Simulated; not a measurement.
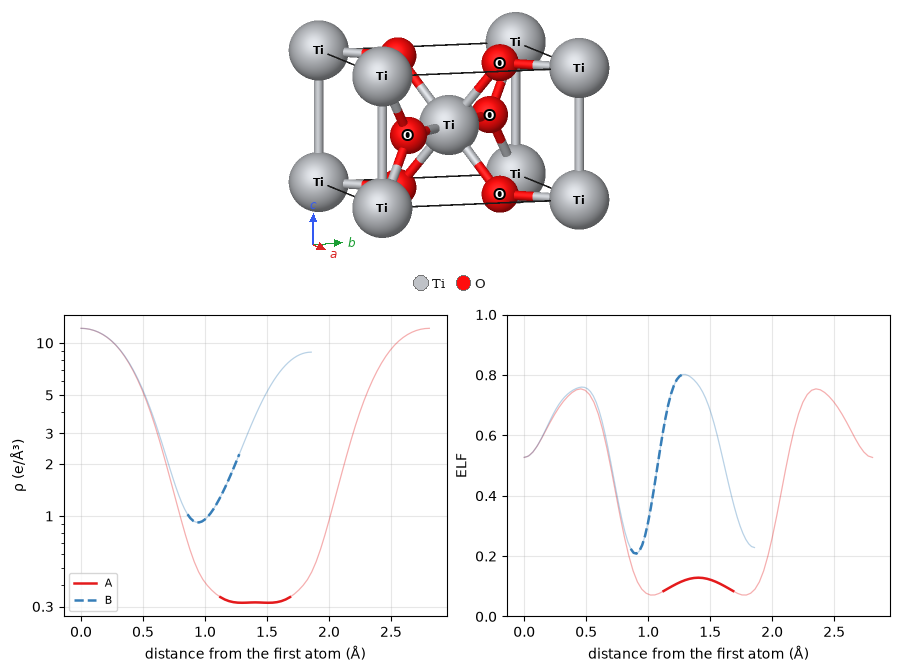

Figure 1: TiO$_{2}$. Valence charge density (pseudo) and electron localisation function along straight lines between neighbouring atoms. Thin, pale parts lie inside the atomic spheres. The structure is drawn too.

Space group P4₂/mnm; a point of a scan over the structure, not its minimum; not relaxed (largest force 0.6 eV/Å); computed pressure about 38 GPa in this cell; computed without spin polarisation; PAW files of the earlier set (soft_1).

Level of theory: DFT LDA, scalar-relativistic, plane waves, PAW.

Core electrons are frozen (PAW), and the valence fields are smoothed inside the atomic spheres.

### Which curve belongs to which contact (Ti–O and Ti–Ti)? The first atom named is at distance zero.

Curve A: Ti–Ti (2.81 Å): ρ at the midpoint is about 0.32 e/Å³; the ELF is about 0.15 at the midpoint; no localised pair shows between them. Curve B: Ti–O (1.86 Å): ρ at the midpoint is about 0.92 e/Å³; the ELF peaks at about 0.80 in the valence shell of O, 0.6 Å from its nucleus, and drops to about 0.20 between the two atoms: no localised pair shows between them.

The LDA single point behind this (6 atoms in its input) took 14 s of wall time on 2 threads of Arm Neoverse N1, with a peak memory of 0.42 GiB. Command: `dft run input.yaml --threads 2 --pin off --max-ram 4096MiB --backend cpu --events-out ev --progress --plain --runs-dir out`. The host was shared, so the time is rough. The program was a development build.
